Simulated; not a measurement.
# C₂H₇NS: a spread of methods and bases, part 2 of 2

Gaussian basis; the settings change from run to run. The steps go on from the part before.

**6. B2GP-PLYP/pcseg-2**

This run has density fitting with def2-universal-jkfit, a grid of angular degree 47.

in.yaml reads:

```yaml
crystal:
  periodic: [false, false, false]
  atoms:
    - {symbol: N, position_ang: [-0.363375, 1.375419, -0.570242]}
    - {symbol: C, position_ang: [-0.262350, 0.451221, 0.540419]}
    - {symbol: C, position_ang: [0.828187, -0.568834, 0.284420]}
    - {symbol: S, position_ang: [0.522346, -1.620735, -1.162266]}
    - {symbol: H, position_ang: [-0.576830, 0.860507, -1.417557]}
    - {symbol: H, position_ang: [-1.108866, 2.042288, -0.420810]}
    - {symbol: H, position_ang: [0.008169, 1.015795, 1.439943]}
    - {symbol: H, position_ang: [-1.198097, -0.085125, 0.771136]}
    - {symbol: H, position_ang: [1.765118, -0.055630, 0.056000]}
    - {symbol: H, position_ang: [0.990890, -1.199778, 1.159221]}
    - {symbol: H, position_ang: [-0.539892, -2.271929, -0.659664]}
basis:
  gaussian: {orbitals: pcseg-2, fitting: {mean_field: def2-universal-jkfit}, final_grid: {core_spheres: 20, valence_spheres: 16, degree: 47}}
hamiltonian: {xc: {name: B2GP-PLYP}}
output: {forces: true}
```

Run with:

```bash
$ dft run in.yaml --threads 2 --pin off --events-out ev --progress --plain --max-ram 4352MiB
```

Output, cut to the lines that bear on the results:

```text
Functional definition: B2GP-PLYP
  name "B2GP-PLYP"
  cite "Karton, Tarnopolsky, Lamère, Schatz & Martin, J. Phys. Chem. A 112, 12868 (2008) doi:10.1021/jp801805p"
  cite "Becke, Phys. Rev. A 38, 3098 (1988) doi:10.1103/PhysRevA.38.3098"
  cite "Lee, Yang & Parr, Phys. Rev. B 37, 785 (1988) doi:10.1103/PhysRevB.37.785"
[...]
481 factors; integrals over basis functions are off by at most 1.2e0 eV
[...]
mean field -14498.26299702 eV, -532.8013378647 hartree, gradient 3.3e-6 eV, S^2 0.000000; 0 other end points of the search recorded, 0 dependent functions left out
8 core orbitals not correlated: weight in the atoms' cores, before any rotation towards them, 1.000 or more for the frozen orbitals, at most 0.000 for the correlated occupied ones
reference -14498.26312446 eV, -532.8013425481 hartree; 13, 13 occupied and 201, 201 virtual orbitals, 481 factors
[...]
Atom 1 at    -0.262350     0.451221     0.540419 Å, force    -0.113092    -0.082639     0.400970 eV/Å
Atom 2 at     0.828187    -0.568834     0.284420 Å, force     0.273624    -0.009915     0.147794 eV/Å
Atom 3 at     0.522346    -1.620735    -1.162266 Å, force    -0.183272    -0.180818    -0.006126 eV/Å
Atom 4 at    -0.576830     0.860507    -1.417557 Å, force     0.033285     0.144031     0.145732 eV/Å
Atom 5 at    -1.108866     2.042288    -0.420810 Å, force     0.125996    -0.095276    -0.041187 eV/Å
Atom 6 at     0.008169     1.015795     1.439943 Å, force    -0.062919    -0.097745    -0.180859 eV/Å
Atom 7 at    -1.198097    -0.085125     0.771136 Å, force     0.180004     0.122344    -0.068730 eV/Å
Atom 8 at     1.765118    -0.055630     0.056000 Å, force    -0.175216    -0.084463     0.055769 eV/Å
Atom 9 at     0.990890    -1.199778     1.159221 Å, force    -0.037944     0.129380    -0.148139 eV/Å
Atom 10 at    -0.539892    -2.271929    -0.659664 Å, force     0.163653     0.097217    -0.075475 eV/Å
Dipole moment:    -0.312132    -0.005911     0.315167 e Å
```

Run time: 15 s. Hardware: 2 threads of AMD EPYC 7B13, shared host; peak memory 0.57 GiB.

Largest force 0.425 eV/Å, dipole 2.13 D.

**7. wB97M-V/def2-mTZVPP**

in.yaml, as its differences from that of step 6:

```diff
@@ -15,4 +15,3 @@
 basis:
-  gaussian: {orbitals: pcseg-2, fitting: {mean_field: def2-universal-jkfit}, final_grid: {core_spheres: 20, valence_spheres: 16, degree: 47}}
-hamiltonian: {xc: {name: B2GP-PLYP}}
-output: {forces: true}
+  gaussian: {orbitals: def2-mTZVPP}
+hamiltonian: {xc: {name: wB97M-V}}
```

The command is unchanged.

Output, cut to the lines that bear on the results:

```text
Functional definition: wB97M-V
  name "wB97M-V"
  cite "Mardirossian & Head-Gordon, J. Chem. Phys. 144, 214110 (2016) doi:10.1063/1.4952647"
  cite "Becke, J. Chem. Phys. 107, 8554 (1997) doi:10.1063/1.475007"
  cite "Vydrov & Van Voorhis, J. Chem. Phys. 133, 244103 (2010) doi:10.1063/1.3521275"
  # Of w^i u^j: cxij and so on, Table III.
[...]
  gx(w, u) = 1 - cx + cx01*u + cx10*w
  gss(w, u) = css00 + css04*u^4 + css10*w + css20*w^2 + css43*w^4*u^3
  gos(w, u) = cos00 + cos10*w + (cos20 + cos21*u)*w^2 + (cos60 + cos61*u)*w^6
[...]
      + integral(e_c_pw_mod_opposite_spin*gos(b97_w_opposite, b97_u_opposite)) + vv10(b, c)
1179 factors; their error is unknown
280 factors; integrals over basis functions are off by at most 6.6e-6 eV
[...]
mean field -14512.36297393 eV, -533.3195024588 hartree, gradient 3.0e-5 eV, S^2 0.000000; 0 other end points of the search recorded, 0 dependent functions left out
reference -14512.36300998 eV, -533.3195037836 hartree; 21, 21 occupied and 103, 103 virtual orbitals, 1179 factors
Total energy: -14512.36300998 eV, -533.3195037836 hartree
```

It took 4.8 s on 2 threads of AMD EPYC 7B13, shared host.

**8. wB97X-V/def2-SVPD**

This run has finite nuclei, a point charge of 2.00 e beside it, high accuracy.

in.yaml, as its differences from that of step 7:

```diff
@@ -15,3 +15,5 @@
 basis:
-  gaussian: {orbitals: def2-mTZVPP}
-hamiltonian: {xc: {name: wB97M-V}}
+  gaussian: {orbitals: def2-SVPD, nuclear_model: gaussian, point_charges: [{charge: 2.00, position_ang: [5.860, -0.531, -0.634]}]}
+hamiltonian: {xc: {name: wB97X-V}}
+accuracy: high
+output: {forces: true}
```

The command is unchanged.

Output, cut to the lines that bear on the results:

```text
Functional definition: wB97X-V
  name "wB97X-V"
  cite "Mardirossian & Head-Gordon, Phys. Chem. Chem. Phys. 16, 9904 (2014) doi:10.1039/C3CP54374A"
  cite "Becke, J. Chem. Phys. 107, 8554 (1997) doi:10.1063/1.475007"
  cite "Vydrov & Van Voorhis, J. Chem. Phys. 133, 244103 (2010) doi:10.1063/1.3521275"
[...]
      + integral(e_c_pw_opposite_spin*poly(b97_u_opposite, cos0, cos1)) + vv10(b, c)
2914 factors; integrals over basis functions are off by at most 3.7e-9 eV
540 factors; integrals over basis functions are off by at most 1.7e-9 eV
[...]
mean field -14505.57309056 eV, -533.0699788477 hartree, gradient 4.6e-8 eV, S^2 0.000000; 0 other end points of the search recorded, 0 dependent functions left out
[...]
reference -14505.57309033 eV, -533.0699788392 hartree; 21, 21 occupied and 122, 122 virtual orbitals, 2914 factors
Total energy: -14505.57309033 eV, -533.0699788392 hartree
[...]
Atom 1 at    -0.262350     0.451221     0.540419 Å, force     0.014583     0.152751     0.062885 eV/Å
Atom 2 at     0.828187    -0.568834     0.284420 Å, force    -0.213705    -0.241948     0.029503 eV/Å
Atom 3 at     0.522346    -1.620735    -1.162266 Å, force     0.196645    -0.065405    -0.251290 eV/Å
Atom 4 at    -0.576830     0.860507    -1.417557 Å, force    -0.136996     0.018699    -0.227989 eV/Å
Atom 5 at    -1.108866     2.042288    -0.420810 Å, force    -0.120303     0.216514    -0.019265 eV/Å
Atom 6 at     0.008169     1.015795     1.439943 Å, force     0.004957     0.105116     0.226543 eV/Å
Atom 7 at    -1.198097    -0.085125     0.771136 Å, force    -0.134584    -0.101793     0.025493 eV/Å
Atom 8 at     1.765118    -0.055630     0.056000 Å, force     0.392086     0.378132    -0.084512 eV/Å
Atom 9 at     0.990890    -1.199778     1.159221 Å, force    -0.000915    -0.176316     0.301736 eV/Å
Atom 10 at    -0.539892    -2.271929    -0.659664 Å, force    -0.071483    -0.154014     0.002343 eV/Å
Dipole moment:    -0.785761     0.012801     0.350984 e Å
```

Wall time 34 s (2 threads of AMD EPYC 7B13, shared host); peak memory 0.93 GiB.

Largest force 0.551 eV/Å, dipole 4.13 D.

**9. PBE0/cc-pVTZ**

This run has unrestricted orbitals, D3(BJ) dispersion, relativity set to none.

in.yaml, as its differences from that of step 8:

```diff
@@ -15,5 +15,5 @@
 basis:
-  gaussian: {orbitals: def2-SVPD, nuclear_model: gaussian, point_charges: [{charge: 2.00, position_ang: [5.860, -0.531, -0.634]}]}
-hamiltonian: {xc: {name: wB97X-V}}
-accuracy: high
+  gaussian: {orbitals: cc-pVTZ}
+magnetization: {spin_polarized: true, initial_magnetization: 0}
+hamiltonian: {xc: {name: PBE0}, dispersion: d3bj, pseudopotentials: {relativity: none}}
 output: {forces: true}
```

Same command.

Output, cut to the lines that bear on the results:

```text
Functional definition: PBE0
  name "PBE0"
  cite "Adamo & Barone, J. Chem. Phys. 110, 6158 (1999) doi:10.1063/1.478522"
  cite "Perdew, Burke & Ernzerhof, Phys. Rev. Lett. 77, 3865 (1996) doi:10.1103/PhysRevLett.77.3865"
  parent pbe
[...]
1228 factors; their error is unknown
[...]
mean field -14507.16431977 eV, -533.1284554424 hartree, gradient 3.7e-5 eV, S^2 0.000000; 0 other end points of the search recorded, 0 dependent functions left out
[...]
reference -14507.16434732 eV, -533.1284564549 hartree; 21, 21 occupied and 201, 201 virtual orbitals, 1228 factors
Total energy: -14507.35767532 eV, -533.1355611279 hartree
Atom 0 at    -0.363375     1.375419    -0.570242 Å, force     0.034594     0.035995    -0.036524 eV/Å
Atom 1 at    -0.262350     0.451221     0.540419 Å, force    -0.046637    -0.004320     0.014113 eV/Å
Atom 2 at     0.828187    -0.568834     0.284420 Å, force     0.062548     0.066671     0.108301 eV/Å
Atom 3 at     0.522346    -1.620735    -1.162266 Å, force     0.015774    -0.038385    -0.094769 eV/Å
Atom 4 at    -0.576830     0.860507    -1.417557 Å, force    -0.016904     0.019367     0.039014 eV/Å
Atom 5 at    -1.108866     2.042288    -0.420810 Å, force     0.010945    -0.041754    -0.007624 eV/Å
Atom 6 at     0.008169     1.015795     1.439943 Å, force    -0.004912    -0.017634    -0.018544 eV/Å
Atom 7 at    -1.198097    -0.085125     0.771136 Å, force     0.024574     0.003583     0.003566 eV/Å
Atom 8 at     1.765118    -0.055630     0.056000 Å, force    -0.034039    -0.010553     0.004459 eV/Å
Atom 9 at     0.990890    -1.199778     1.159221 Å, force    -0.005993     0.015467    -0.027681 eV/Å
Atom 10 at    -0.539892    -2.271929    -0.659664 Å, force    -0.039949    -0.028438     0.015689 eV/Å
Dipole moment:    -0.301137     0.019005     0.309339 e Å
```

Run time: 6.5 s. Hardware: 2 threads of AMD EPYC 7B13, shared host; peak memory 0.66 GiB.

Largest force 0.142 eV/Å, dipole 2.08 D, ⟨S²⟩ 0.000.

**10. All runs side by side**

```
              level  charge  multiplicity               geometry  functions  energy (eV)   time
  PBE0/ANO-RCC-VTZP       0             1                 scaled        222   -14538.570    8 s
        CCSD/STO-3G       0             3                relaxed         31   -14305.493  0.7 s
     B97M-V/cc-pVTZ       0             1                relaxed        222   -14512.348  9.5 s
   RPBE/aug-cc-pVTZ       0             3                 shaken        349   -14508.717   65 s
  B2GP-PLYP/pcseg-2       0             1                relaxed        222   -14506.525   15 s
wB97M-V/def2-mTZVPP       0             1                relaxed        124   -14512.363  4.8 s
  wB97X-V/def2-SVPD       0             1  relaxed, point charge        143   -14505.573   34 s
       PBE0/cc-pVTZ       0             1                relaxed        222   -14507.358  6.5 s
```

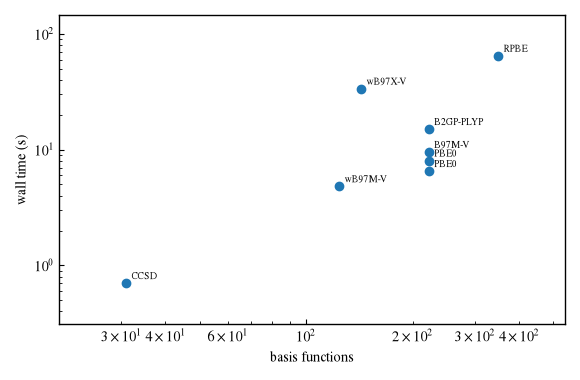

Wall time against the number of basis functions (shared host).

**11. Outcome**

The summary covers parts 1 to 2.

| quantity | value |
| --- | --- |
| runs | 8 |
| quickest | CCSD/STO-3G, 0.7 s |
| slowest | RPBE/aug-cc-pVTZ, 65 s |
| spread of total energies, same state and geometry | 5.8 eV |
| dipole, same state and geometry | 1.97 to 2.13 D |

**Reading.** RPBE/aug-cc-pVTZ took 92 times as long as CCSD/STO-3G. The jobs differ in tasks and options as well as level. Total energies at one charge and spin differ by 6 eV between levels, so only differences within one level mean anything. At the PBE0-D4/def2-TZVP geometry and in the same state, runs without warnings or point charges leave forces up to 0.42 eV/Å (B2GP-PLYP/pcseg-2), against 2.4 eV/Å where the atoms were moved. At that geometry and state the dipole changes by 8 % between the lowest and highest value.
